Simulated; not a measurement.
In doubt: the program warns that the response may not be converged on this k-mesh (in some of the runs), which bears on dielectric and field responses.

The crystal is BiTeI (P3m1).

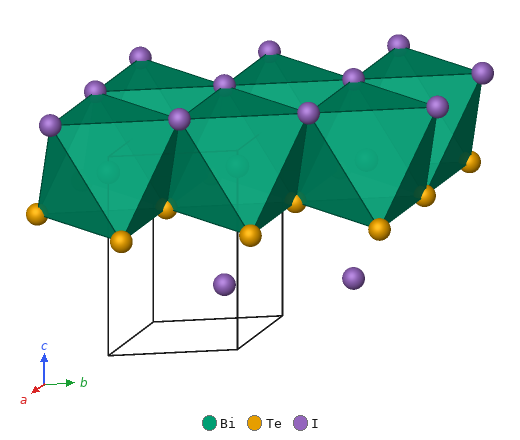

The structure (bismuth teal, tellurium orange, iodine purple). Bonds to atoms that aren't drawn are left out. 1×2×1 cells are drawn. Some periodic images of atoms are drawn too.

It takes space group P3m1 (No. 156, trigonal). Conventional cell: a = 4.339 Å, b = 4.339 Å, c = 6.854 Å, α = 90.00°, β = 90.00°, γ = 120.00°. Bi has 3 Te at 3.02 Å and 3 I at 3.25 Å nearest. Nearest to Te lie 3 Bi at 3.02 Å. Nearest to I lie 3 Bi at 3.25 Å. Farther neighbours and most contacts between anions are not listed.

```yaml
crystal:
  lattice:
    - [4.33910, 0.00000, 0.00000]
    - [-2.16955, 3.75777, 0.00000]
    - [0.00000, 0.00000, 6.85400]
  atoms:
    - { symbol: Bi, position: [0.00000, 0.00000, 0.92104] }
    - { symbol: Te, position: [0.66667, 0.33333, 0.67494] }
    - { symbol: I, position: [0.33333, 0.66667, 0.22332] }
```

Geometry: measured lattice cell, ions relaxed with LDA; the structure entry is the Materials Project's. The runs that relaxed it are not among those shown. Spin-orbit coupling is left out unless a run names it.

Gaps computed with an electronic-structure code without a self-energy: LDA 1.07 eV, LDA+SOC 0.22 eV, HSE06 1.65 eV and PBE0 2.21 eV. The mean ε∞ by LDA perturbation theory is 12.80.

Question: Estimate the G0W0@LDA gap with 6×6×2 mesh, 717 empty bands, screening to 200 eV, PAW set soft_1 files.

About 1.56 eV: on its mesh the run moves the gap from 1.11 eV by +0.49 eV, and the mesh misses the edges by 0.04 eV. Among the scalar-relativistic levels given, HSE06 is nearest (+0.09 eV). One-shot corrections scale roughly with one over ε∞, here 0.08. Spin-orbit coupling is not in that value; its −0.85 eV at the LDA level would bring it to about 0.71 eV. Bands and cutoff are finite, so the gap is not at the basis limit. The miss can reach some tenths of an eV and take either sign; the mesh is an error of its own. The 6×6×2 mesh is coarse for this cell (its supercell is 14 Å along the shortest edge). The RPA ε∞ on it, from the LDA start, is 9.55 and 13.93; such meshes misread the long-range screening, most where the gap is narrow. Where an edge is built on 6p states of lead, bismuth or thallium, scalar-relativistic gaps usually stand too wide, by a few tenths to over one eV. The many-body steps are scalar-relativistic: spin-orbit coupling is not in them.

Wall times in the study that this comes from, which may hold more runs than are used here (BiTeI, 3 atoms, cutoff 420 eV), all on 1 × NVIDIA H100 80GB HBM3 (shared by up to 6 runs) with 3 threads of AMD EPYC 7R13 (Zen 3), shared host:

| run | level | k-mesh | empty bands | screening cutoff | frequencies | wall time |
| --- | --- | --- | --- | --- | --- | --- |
| SCF and bands | LDA | 6×6×4 | – | – | – | 10 s |
| G0W0 | LDA | 6×6×2 | 717 | 200 eV | contour deformation | 72 s |
| SCF and bands | HSE06 | 6×6×2 | – | – | – | 22 s |
| SCF and bands | LDA, spin-orbit | 6×6×4 | – | – | – | 6.7 s |
| dielectric response | LDA | 6×6×4 | – | – | – | 44 s |
| SCF and bands | PBE0 | 6×6×2 | – | – | – | 22 s |

[Paths, hosts, dates, memory and timing lines, banners, echoed tables and standing remarks are left out of the program output.]

[Logs are printed without paths, hosts, clocks, repeated set-up lines and the standing remarks that a program may print on its own settings, such as how far it seeks lower states.]

[Runs of the session that timed out or met a known fault of the program may be left out.]

[Cells called generated may have been cut or substituted from an entry of the Crystallography Open Database or the Materials Project.]

[Hosts, paths, dates, database ids (printed as entryN), source tags and the programs' standing remarks are cut or masked in the printed files.]
